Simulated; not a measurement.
**The hydrogen on a lattice site H_Cl in AgCl (Fm-3m) at charge −1**

One charge state (−1) of a hydrogen on a lattice site in AgCl (Fm-3m), run in a cell of 54 host atoms with 1 Cl taken out and 1 H put in.

Program: an electronic-structure code. Level of theory: plane-wave PAW DFT, r2SCAN; relaxation and single points of a defect supercell at fixed charge in a uniform background. Results are calculated unless marked as measured.

**1. The structure**

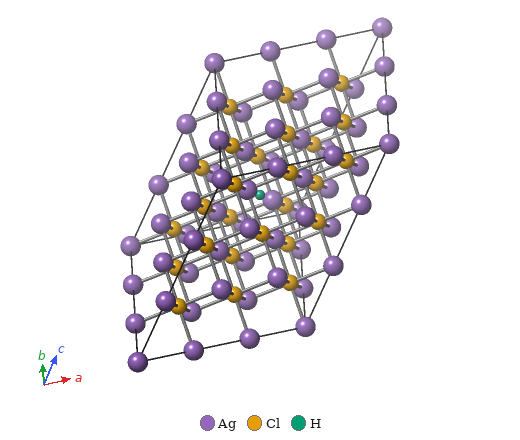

The starting structure, seen from a free direction (silver purple, chlorine orange, hydrogen teal). Bonds to atoms that aren't drawn are left out. Some periodic images of atoms are drawn too.

The cell holds 54 atoms: 27 Ag, 26 Cl and 1 H. Its edges and angles: a = 11.763 Å, b = 11.763 Å, c = 11.763 Å, α = 60.0°, β = 60.0°, γ = 60.0°. It derives from AgCl (space group Fm-3m). Nearest the centre at fractional (0.500, 0.500, 0.500): H28 at 0.00 Å, Ag51 at 2.77 Å, Ag47 at 2.77 Å, Ag35 at 2.77 Å, Ag45 at 2.77 Å, Ag29 at 2.77 Å, Ag33 at 2.77 Å, Cl10 at 3.92 Å. The cell carries charge −1.

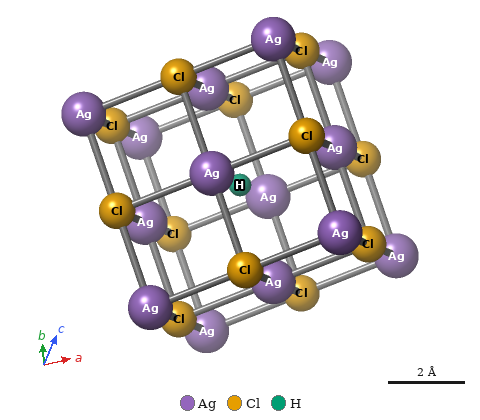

The atoms within 5 Å of the centre.

Coordinates:

```xyz
54
Lattice="0.0000 8.3180 8.3180 8.3180 0.0000 8.3180 8.3180 8.3180 0.0000" Properties=species:S:1:pos:R:3 pbc="T T T"
Ag    0.0000    0.0000    0.0000
Cl    2.7727    2.7727    2.7727
Ag    2.7727    2.7727    0.0000
Cl    5.5453    5.5453    2.7727
Ag    5.5453    5.5453    0.0000
Cl    8.3180    8.3180    2.7727
Ag    2.7727    0.0000    2.7727
Cl    5.5453    2.7727    5.5453
Ag    5.5453    2.7727    2.7727
Cl    8.3180    5.5453    5.5453
Ag    8.3180    5.5453    2.7727
Cl   11.0907    8.3180    5.5453
Ag    5.5453    0.0000    5.5453
Cl    8.3180    2.7727    8.3180
Ag    8.3180    2.7727    5.5453
Cl   11.0907    5.5453    8.3180
Ag   11.0907    5.5453    5.5453
Cl   13.8633    8.3180    8.3180
Ag    0.0000    2.7727    2.7727
Cl    2.7727    5.5453    5.5453
Ag    2.7727    5.5453    2.7727
Cl    5.5453    8.3180    5.5453
Ag    5.5453    8.3180    2.7727
Cl    8.3180   11.0907    5.5453
Ag    2.7727    2.7727    5.5453
Cl    5.5453    5.5453    8.3180
Ag    5.5453    5.5453    5.5453
H     8.3180    8.3180    8.3180
Ag    8.3180    8.3180    5.5453
Cl   11.0907   11.0907    8.3180
Ag    5.5453    2.7727    8.3180
Cl    8.3180    5.5453   11.0907
Ag    8.3180    5.5453    8.3180
Cl   11.0907    8.3180   11.0907
Ag   11.0907    8.3180    8.3180
Cl   13.8633   11.0907   11.0907
Ag    0.0000    5.5453    5.5453
Cl    2.7727    8.3180    8.3180
Ag    2.7727    8.3180    5.5453
Cl    5.5453   11.0907    8.3180
Ag    5.5453   11.0907    5.5453
Cl    8.3180   13.8633    8.3180
Ag    2.7727    5.5453    8.3180
Cl    5.5453    8.3180   11.0907
Ag    5.5453    8.3180    8.3180
Cl    8.3180   11.0907   11.0907
Ag    8.3180   11.0907    8.3180
Cl   11.0907   13.8633   11.0907
Ag    5.5453    5.5453   11.0907
Cl    8.3180    8.3180   13.8633
Ag    8.3180    8.3180   11.0907
Cl   11.0907   11.0907   13.8633
Ag   11.0907   11.0907   11.0907
Cl   13.8633   13.8633   13.8633
```

The host's dielectric constants go in as inputs: 5.33 for the electrons alone, 16.41 with the ions, computed on the host (DFPT, PBEsol, on the r2SCAN cell), and a cell off the functional's own equilibrium shifts the ionic part.

The cell's shortest repeat is 11.8 Å.

The run is spin-polarised, with the moment locked to 1 μB.

**2. Relaxing the atoms, r2SCAN**

Each atom starts 0.05 Å or so off its site in a random direction: a symmetric start keeps its symmetry, and would miss off-centre moves and Jahn–Teller distortions. Forces are taken at one point at (¼, ¼, ¼). The cell holds 1 electron more than the neutral one, with a uniform background that keeps it neutral on the whole. The electron count is odd, so at least one spin is unpaired; this run locks the moment at 1 μB.

File qm1_M1.relax/input.yaml:

```yaml
crystal:
  lattice:
    - [0.0, 2.772663, 2.772663]
    - [2.772663, 0.0, 2.772663]
    - [2.772663, 2.772663, 0.0]
  atoms:
    - { symbol: Ag, position: [0.0, 0.0, 0.0] }
    - { symbol: Cl, position: [0.5, 0.5, 0.5] }
  supercell: [3, 3, 3]
  defects: [{ substitution: { at: 27, symbol: H } }]
total_charge: -1
basis:
  ecutwfc: 500
  xc_grid: 2
hamiltonian:
  xc: r2scan
  pseudopotentials: { kind: paw, paw: { folder: soft_1 } }
kpoints:
  mp_grid: { grid: [1, 1, 1], shift: [0.25, 0.25, 0.25] }
magnetization:
  spin_polarized: true
  initial_magnetization: 1
  spin_locking: { lock_magnetization: hard }
scf:
  occupations: { method: fixed }
  max_iter: 60
output:
  forces: true
  charged_corrections: { epsilon: 5.33, static_epsilon: 16.41 }
relax:
  f_tol: 0.02
  max_steps: 80
  random_displacement: { amplitude: 0.05, seed: 8268 }
checkpoint:
  write: "../qm1_M1.relax.run"
  compress: false
  write_wavefunctions: true
  write_every: 100000
```

The run is started by

```sh
$ dft run input.yaml --threads 4 --pin off --max-ram 15073MiB --backend cpu --events-out ev --progress --plain --runs-dir out
```

Numbers of over 12 decimals in the logs are rounded to 6 here.

What it wrote:

```text
[... repeated set-up lines and file paths are left out, and long positions are rounded to six places ...]
Warning: This run holds its total moment fixed (magnetization.spin_locking.lock_magnetization: hard) and mixes its density by anderson or broyden (scf.mixing.algorithm, typed or taken by auto). [...]
Engine: dft, x86_64-unknown-linux-gnu
Pseudopotentials: kind: paw
Pseudopotential: Ag, paw, valence charge 19, recommended cutoff 500 eV (meta_gga), soft_1/Ag.paw
Pseudopotential: Cl, paw, valence charge 7, recommended cutoff 500 eV (meta_gga), soft_1/Cl.paw
Pseudopotential: H, paw, valence charge 1, recommended cutoff 500 eV (meta_gga), soft_1/H.paw
Functional definition: r2SCAN
  parameter k0 = 0.174
  parameter k1 = 0.065
  parameter a1 = 4.9479
  exchange = r2scan_x(k0 = k0, k1 = k1, a1 = a1)
  correlation = r2scan_c
Crystal: 54 atoms, lattice volume = 1151.026 Å³
Basis set: ecut = 500 eV, 29123 PW (Γ), exchange–correlation on 180×180×180 points (8 copies of the dense FFT grid, shifted against one another)
Bands: 419, of which v1, the nominal top of the filled ones, is band 349 counted from 1 (348 counted from 0)
Symmetry: 1 space group operations
k-points: 1
Non-local potential: Ag, projectors of the file, l = 0: 3, l = 1: 2, l = 2: 2, l = 3: 1
Non-local potential: Cl, projectors of the file, l = 0: 2, l = 1: 2, l = 2: 1
Non-local potential: H, projectors of the file, l = 0: 2, l = 1: 1
PAW form: soft (Blöchl's): semilocal exchange-correlation on the pseudo side does not see the compensation charge
PAW frozen core: Ag, regenerated for the run's functional (the file was generated under x = pbe(κ = 0.804, μ = 0.219515), c = pbe(β = 0.066725))
PAW frozen core: Cl, regenerated for the run's functional (the file was generated under x = pbe(κ = 0.804, μ = 0.219515), c = pbe(β = 0.066725))
PAW one-centre angular grid: Ag, 590 points (default); XC on 160 Gauss nodes
PAW one-centre angular grid: Cl, 302 points (default); XC on 160 Gauss nodes
PAW one-centre angular grid: H, 302 points (default); XC on 160 Gauss nodes
Starting moments: Σ|m| = 1 μB on 54 of 54 sites
Initial wavefunctions: pseudopotential atomic-orbital guess
Functional: x = r2scan, c = r2scan; τ floored in thin density (d = 2e-4 eV/Å³)
SCF iter   1: F=—  HF=-233531.853477 eV  |F-HF|=—  |Δ(HF+E_count)|=         —  Δρ=2.90e-2 (↑2.79e-2 ↓2.90e-2)  dr2=5.02e1  dr2_τ=1.50e-1  dr2_m=6.51e-3  M=1.000 μB ∫|m|=1.000 μB  β_m=1.20  ethr=3.10e-3  ⟨swp⟩=5.0  Hψ=2276  notcnv=0  defer=134
preconditioner: auto → Resta (q_TF=auto, 2.509 Å⁻¹)  ε∞=5.7  [insulator: Δε(μ)=0.960 eV  Ē_g=11.076 eV  n_scr=330 (ndim 8)  ℏωp=24.0 eV  f_vac=0.013  ε∞_Penn≈5.7]
spin=Collinear: Resta preconditioning applied to the charge; magnetization (m = ρ↑ − ρ↓) channel mixes plain (no charge-response kernel on spin).
SCF iter   2: F=—  HF=-233521.000713 eV  |F-HF|=—  |Δ(HF+E_count)|=    1.09e1  Δρ=1.53e-2 (↑1.53e-2 ↓1.53e-2)  dr2=1.68e1  dr2_τ=1.18e-1  dr2_m=2.14e-4  M=1.000 μB ∫|m|=1.043 μB  β_m=1.20  ethr=3.10e-3  ⟨swp⟩=2.5  Hψ=1214  notcnv=0  defer=136  κ⁻¹=1.0e0(r=1)
SCF iter   3: F=—  HF=-233516.445200 eV  |F-HF|=—  |Δ(HF+E_count)|=    4.56e0  Δρ=5.82e-3 (↑5.82e-3 ↓5.78e-3)  dr2=1.14e0  dr2_τ=7.73e-3  dr2_m=1.60e-4  M=1.000 μB ∫|m|=1.074 μB  β_m=1.20  ethr=2.40e-3  ⟨swp⟩=4.0  Hψ=1156  notcnv=0  defer=136  κ⁻¹=1.6e-2(r=2)
SCF iter   4: F=—  HF=-233516.402910 eV  |F-HF|=—  |Δ(HF+E_count)|=   4.23e-2  Δρ=3.27e-3 (↑3.23e-3 ↓3.27e-3)  dr2=3.49e-1  dr2_τ=2.74e-3  dr2_m=7.40e-5  M=1.000 μB ∫|m|=1.071 μB  β_m=1.20  ethr=1.64e-4  ⟨swp⟩=2.5  Hψ=1373  notcnv=0  defer=137  κ⁻¹=6.7e-3(r=3)
SCF iter   5: F=—  HF=-233516.412063 eV  |F-HF|=—  |Δ(HF+E_count)|=   9.15e-3  Δρ=1.06e-3 (↑1.01e-3 ↓1.06e-3)  dr2=7.19e-2  dr2_τ=4.88e-4  dr2_m=3.59e-5  M=1.000 μB ∫|m|=1.081 μB  β_m=1.20  ethr=5.00e-5  ⟨swp⟩=3.0  Hψ=1361  notcnv=0  defer=137  κ⁻¹=6.5e-4(r=4)
SCF iter   6: F=—  HF=-233516.411291 eV  |F-HF|=—  |Δ(HF+E_count)|=   7.72e-4  Δρ=7.05e-4 (↑6.81e-4 ↓7.05e-4)  dr2=2.16e-2  dr2_τ=3.65e-4  dr2_m=4.83e-5  M=1.000 μB ∫|m|=1.091 μB  β_m=1.20  ethr=1.03e-5  ⟨swp⟩=3.5  Hψ=1182  notcnv=0  defer=137  κ⁻¹=1.3e-4(r=5)
SCF iter   7: F=—  HF=-233516.410763 eV  |F-HF|=—  |Δ(HF+E_count)|=   5.28e-4  Δρ=2.92e-4 (↑2.92e-4 ↓2.88e-4)  dr2=2.55e-3  dr2_τ=3.87e-5  dr2_m=5.95e-6  M=1.000 μB ∫|m|=1.088 μB  β_m=1.20  ethr=3.10e-6  ⟨swp⟩=2.0  Hψ=1203  notcnv=0  defer=137  κ⁻¹=3.9e-5(r=6)
SCF iter   8: F=—  HF=-233516.414712 eV  |F-HF|=—  |Δ(HF+E_count)|=   3.95e-3  Δρ=2.02e-4 (↑1.84e-4 ↓2.02e-4)  dr2=1.48e-3  dr2_τ=3.76e-5  dr2_m=3.69e-6  M=1.000 μB ∫|m|=1.089 μB  β_m=1.20  ethr=3.66e-7  ⟨swp⟩=2.0  Hψ=1192  notcnv=0  defer=137  κ⁻¹=5.0e-6(r=7)
SCF iter   9: F=—  HF=-233516.414667 eV  |F-HF|=—  |Δ(HF+E_count)|=   4.49e-5  Δρ=4.47e-5 (↑4.47e-5 ↓4.40e-5)  dr2=5.73e-5  dr2_τ=1.53e-6  dr2_m=2.00e-6  M=1.000 μB ∫|m|=1.091 μB  β_m=1.20  ethr=2.12e-7  ⟨swp⟩=2.0  Hψ=1192  notcnv=0  defer=137  κ⁻¹=2.2e-6(r=8)
SCF iter  10: F=—  HF=-233516.414673 eV  |F-HF|=—  |Δ(HF+E_count)|=   6.52e-6  Δρ=2.74e-5 (↑2.56e-5 ↓2.74e-5)  dr2=2.05e-5  dr2_τ=6.61e-7  dr2_m=1.62e-7  M=1.000 μB ∫|m|=1.090 μB  β_m=1.20  ethr=8.23e-9  ⟨swp⟩=2.5  Hψ=1204  notcnv=0  defer=137  κ⁻¹=2.2e-7(r=8)
SCF iter  11: F=—  HF=-233516.414680 eV  |F-HF|=—  |Δ(HF+E_count)|=   7.02e-6  Δρ=1.28e-5 (↑1.28e-5 ↓1.18e-5)  dr2=3.97e-6  dr2_τ=1.16e-7  dr2_m=2.29e-7  M=1.000 μB ∫|m|=1.091 μB  β_m=1.20  ethr=1.43e-9  ⟨swp⟩=4.0  Hψ=2047  notcnv=0  κ⁻¹=4.1e-6(r=8)
SCF iter  12: F=-233516.414677 eV  HF=-233516.414678 eV  |F-HF|=1.51e-6  |Δ(HF+E_count)|=   1.82e-6  Δρ=6.22e-6 (↑4.89e-6 ↓6.22e-6)  dr2=1.43e-6  dr2_τ=2.65e-8  dr2_m=4.38e-8  M=1.000 μB ∫|m|=1.091 μB  ethr=5.69e-10  ⟨swp⟩=3.0  Hψ=1998  notcnv=0
SCF 1 converged in 12 iterations: F = -233516.414677 eV  dr2 = 1.43e-6
  greatest PAW one-centre occupation: 1.002 electrons in one spin orbital (limit 2), on the Ag atom at site 38 (counted from 0), in its partial waves of l = 0
relax step   1: F+E_penalty+E_count = -233516.41467689 eV  Δ(F+E_penalty+E_count) = +0.000e0 eV  max|allowed force component| = 5.313e-1 eV/Å  Δτ_max = 0.0000 Å  (12 SCF iters, dr2 threshold 1.00e-5 eV, accepted)
[... the SCF cycles and remarks between the steps are left out from here to the last step ...]
relax step   2: F+E_penalty+E_count = -233517.01677832 eV  Δ(F+E_penalty+E_count) = -6.021e-1 eV  max|allowed force component| = 5.536e-1 eV/Å  Δτ_max = 0.1939 Å  (8 SCF iters, dr2 threshold 1.76e-5 eV, accepted)
[...]
SCF iter   4: F=—  HF=-233518.349841 eV  |F-HF|=—  |Δ(HF+E_count)|=   5.81e-5  Δρ=4.06e-5 (↑4.06e-5 ↓4.04e-5)  dr2=3.99e-5  dr2_τ=6.08e-7  dr2_m=3.99e-7  M=1.000 μB ∫|m|=1.095 μB  β_m=1.20  ethr=1.27e-7  ⟨swp⟩=2.5  Hψ=1322  notcnv=0  defer=126  κ⁻¹=3.1e-4(r=3)
SCF iter   5: F=—  HF=-233518.352162 eV  |F-HF|=—  |Δ(HF+E_count)|=   2.32e-3  Δρ=2.76e-5 (↑2.73e-5 ↓2.76e-5)  dr2=2.14e-5  dr2_τ=2.57e-7  dr2_m=3.82e-8  M=1.000 μB ∫|m|=1.095 μB  β_m=1.20  ethr=5.72e-9  ⟨swp⟩=2.0  Hψ=954  notcnv=0  defer=126  κ⁻¹=7.8e-5(r=4)
SCF iter   6: F=—  HF=-233518.352167 eV  |F-HF|=—  |Δ(HF+E_count)|=   5.02e-6  Δρ=6.62e-6 (↑6.62e-6 ↓6.28e-6)  dr2=2.54e-6  dr2_τ=2.31e-8  dr2_m=3.36e-8  M=1.000 μB ∫|m|=1.095 μB  β_m=1.20  ethr=3.07e-9  ⟨swp⟩=2.0  Hψ=1396  notcnv=0  defer=126  κ⁻¹=1.8e-5(r=5)
SCF iter   7: F=—  HF=-233518.352167 eV  |F-HF|=—  |Δ(HF+E_count)|=   2.10e-7  Δρ=5.08e-6 (↑5.08e-6 ↓5.05e-6)  dr2=7.17e-7  dr2_τ=1.03e-8  dr2_m=3.78e-9  M=1.000 μB ∫|m|=1.095 μB  β_m=1.20  ethr=3.64e-10  ⟨swp⟩=2.0  Hψ=1245  notcnv=0  defer=126  κ⁻¹=4.4e-6(r=6)
SCF iter   8: F=—  HF=-233518.352167 eV  |F-HF|=—  |Δ(HF+E_count)|=   2.14e-7  Δρ=2.89e-6 (↑2.89e-6 ↓2.89e-6)  dr2=2.08e-7  dr2_τ=3.12e-9  dr2_m=1.48e-9  M=1.000 μB ∫|m|=1.095 μB  β_m=1.20  ethr=1.03e-10  ⟨swp⟩=2.0  Hψ=1377  notcnv=0  defer=126  κ⁻¹=1.0e-6(r=7)
SCF iter   9: F=-233518.352167 eV  HF=-233518.352167 eV  |F-HF|=2.65e-9  |Δ(HF+E_count)|=   9.41e-8  Δρ=9.67e-7 (↑9.36e-7 ↓9.67e-7)  dr2=3.30e-8  dr2_τ=3.12e-10  dr2_m=1.86e-10  M=1.000 μB ∫|m|=1.095 μB  ethr=1.43e-11  ⟨swp⟩=3.5  Hψ=2428  notcnv=0
SCF 27 converged in 9 iterations: F = -233518.352167 eV  dr2 = 3.30e-8
relax step  27: F+E_penalty+E_count = -233518.35216705 eV  Δ(F+E_penalty+E_count) = -1.357e-3 eV  max|allowed force component| = 7.837e-3 eV/Å  Δτ_max = 0.0183 Å  (9 SCF iters, accepted)
NSCF: frozen V_eff on 1 k-points
the band table was solved once a step of the walk had ended and its energy, with any forces and stress, was formed, with the checks that follow a solve (3317 applications of the Hamiltonian). They found nothing against the state; [...]
iter 1 solved again at ethr=4.74e-12 eV; its pass at ethr=3.10e-3 eV (dr2=3.30e-8 eV) is discarded
SCF iter   1: F=—  HF=-233518.352167 eV  |F-HF|=—  |Δ(HF+E_count)|=         —  Δρ=9.67e-7 (↑9.36e-7 ↓9.67e-7)  dr2=3.30e-8  dr2_τ=3.12e-10  dr2_m=1.86e-10  M=1.000 μB ∫|m|=1.095 μB  β_m=1.20  ethr=4.74e-12  ⟨swp⟩=1.0  Hψ=2326  notcnv=0
SCF iter   2: F=-233518.352167 eV  HF=-233518.352167 eV  |F-HF|=2.10e-9  |Δ(HF+E_count)|=  4.95e-10  Δρ=6.74e-7 (↑6.74e-7 ↓6.72e-7)  dr2=1.87e-8  dr2_τ=1.35e-10  dr2_m=8.83e-12  M=1.000 μB ∫|m|=1.095 μB  ethr=4.73e-12  ⟨swp⟩=2.0  Hψ=1543  notcnv=0
SCF 28 converged in 2 iterations: F = -233518.352167 eV  dr2 = 1.87e-8
NSCF: frozen V_eff on 1 k-points
the band table was solved once a step of the walk had ended and its energy, with any forces and stress, was formed, with the checks that follow a solve (2313 applications of the Hamiltonian). They found nothing against the state; [...]
SCF converged after 2 iterations
Stability not checked: this state was not tested for a lower state beside it, because the mixer in use, unlike msr1, does not test its closes by its own steps (another_mixer; see scf.mixing.algorithm and scf.lower_state_search)
Magnetization: 1.0000 μB (349.0000 up, 348.0000 down)
Absolute magnetization: 1.1285 μB (∫|ρ↑−ρ↓|, with the PAW one-centre terms)
Spin contamination: 0.0025 ħ² per cell (⟨S²⟩ above its minimum at these occupations)
Per-site moments (μB) at R_I (Å): [(0.00146828, 1.029007), (0.000995204, 1.139582), (0.00262003, 1.127449), [... 51 left out ...]
Free energy (F): -233518.352167 eV
Harris-Foulkes:  -233518.352167 eV  (|F-HF|=2.10e-9)
Internal energy: -233518.352167 eV  (E = F + TS)
E sigma→0 (E₀):  -233518.352167 eV
Fermi energy:    9.097649 (↑ 9.097649, ↓ 7.471659) eV
--- Per-component energies (eV) ---
  E_band       = -10529.110327
  E_kinetic    = 16682.872051
  E_local      = -86420.698470  (includes V_loc(G=0)·N_el)
  E_nonlocal   = 1774.239197
  E_hartree    = 40176.000656
  E_xc         = -6743.661794
  E_vxc        = -9273.620475  (∫ρ·V_xc dr)
  E_paw        = -124827.839932  (= ΣΔE_a)
  E_vpaw       = -14244.550542  (= ΣTr[D̂ρ^β])
  E_aug_tail   = 0.004672  (compensation charges beyond the density's cutoff)
  E_vtau       = 600.639256  (kinetic-family band-sum trace: ∫τ·v_τ [+ j·A + Jᵃ·Aᵃ] dr)
  E_ewald      = -74141.970713
  E_core_change = -17.297833  (= ΣΔE_core)
  E_smearing   = -0.000000  (= −TS)
  E_closure    = -0.000000  (closes the sum)
  E_deformation_potential = -13.952924  (in the stress; not in F)
  Σ components = -233518.352167   (vs F -233518.352167, Δ=0.00e0)
--- Forces (eV/Å), atoms counted from 1 ---
  atom   1  Ag     0.00105539     0.00309682     0.00000019
  atom   2  Cl     0.00293229     0.00147701    -0.00046885
  [... 7 atoms left out ...]
  atom  10  Cl    -0.00101601    -0.00013632    -0.00214705
  [... 1 atom left out ...]
  atom  12  Cl    -0.00033370     0.00041286     0.00010815
  [... 3 atoms left out ...]
  atom  16  Cl     0.00091656    -0.00034464     0.00150863
  [... 11 atoms left out ...]
  atom  28  H      0.00350350     0.00144342    -0.00120548
  atom  29  Ag    -0.00363597    -0.00172534     0.00306760
  [... 3 atoms left out ...]
  atom  33  Ag     0.00178368     0.00788049     0.00220444
  [... 1 atom left out ...]
  atom  35  Ag    -0.00384026    -0.00356350     0.00280084
  [... 9 atoms left out ...]
  atom  45  Ag     0.00081763    -0.00254553    -0.00375720
  [... 1 atom left out ...]
  atom  47  Ag    -0.00116273    -0.00661787    -0.00082739
  [... 3 atoms left out ...]
  atom  51  Ag     0.00194177    -0.00402341    -0.00355365
  [... 3 atoms left out ...]
  max |Σ_I F_I| component: 2.29e-3 eV/Å
--- Charged-cell corrections in eV (Makov–Payne, q = -1.000 e, ε = 16.410) ---
  F (periodic)     = -233518.352167  (uncorrected; the corrections below are reported, never added to it)
  E_corr1          = +0.120918  (monopole, q²α_M/2εL)
  F Makov-Payne    = -233518.231249  (F + E_corr1; no measured alignment; for a localised charge, not one spread in a band: unchecked)
  no potential alignment in this run, which stands beside a crystal: run the host's input off dft write-host-input, and read the two finished runs by dft place-levels (neither reads a slab, a wire or a sheet, whose cell leaves a vacuum)
--- Band table (eV) ---
  k-point 0 ↑: bands = ["-85.6496", "-85.4904", "-85.2288", "-85.2155", [... 411 left out ...] "16.2932", "16.3109", "16.3498", "16.3739"]
  k-point 0 ↓: bands = ["-85.5933", "-85.4526", "-85.1961", "-85.1832", [... 411 left out ...] "16.3084", "16.3243", "16.3625", "16.3854"]
--- Relaxed structure (27 steps of the walk, 26 accepted, 0 SCFs on fresh bases) ---
  F+E_penalty+E_count = -233518.35216705 eV   max|allowed force component| = 7.837e-3 eV/Å
  atoms:
    - { symbol: Ag, position: [-0.000731, -0.004102, 0.001628] }
    - { symbol: Cl, position: [0.167107, 0.167451, 0.168090] }
    [... 7 atoms left out ...]
    - { symbol: Cl, position: [0.161242, 0.508018, 0.492654] }
    [... 1 atom left out ...]
    - { symbol: Cl, position: [0.169813, 0.503847, 0.831736] }
    [... 3 atoms left out ...]
    - { symbol: Cl, position: [0.174954, 0.825141, 0.491143] }
    [... 11 atoms left out ...]
    - { symbol: H, position: [0.483830, 0.409607, 0.486321] }
    - { symbol: Ag, position: [0.340443, 0.357949, 0.647435] }
    [... 3 atoms left out ...]
    - { symbol: Ag, position: [0.405742, 0.605461, 0.409055] }
    [... 1 atom left out ...]
    - { symbol: Ag, position: [0.380194, 0.645309, 0.639484] }
    [... 9 atoms left out ...]
    - { symbol: Ag, position: [0.645847, 0.361056, 0.342066] }
    [... 1 atom left out ...]
    - { symbol: Ag, position: [0.590418, 0.397242, 0.594042] }
    [... 3 atoms left out ...]
    - { symbol: Ag, position: [0.637643, 0.643778, 0.381912] }
    [... 3 atoms left out ...]
```

The job ended after 17 min (4 threads of Intel Xeon 6975P-C (Granite Rapids), shared host; peak memory 7.1 GiB).

[end of part 1 of 2]

[Logs are printed without paths, hosts, clocks, repeated set-up lines and the standing remarks that a program may print on its own settings, such as how far it seeks lower states.]

[Hosts, paths, dates, database ids (printed as entryN), source tags and the programs' standing remarks are cut or masked in the printed files.]

[A defect's name tells the site on which it was built; relaxed atoms can leave that site.]

[For some hosts the program warned that the k-mesh of the response run may be too coarse for force constants and the static dielectric constant; such warnings are not shown here.]
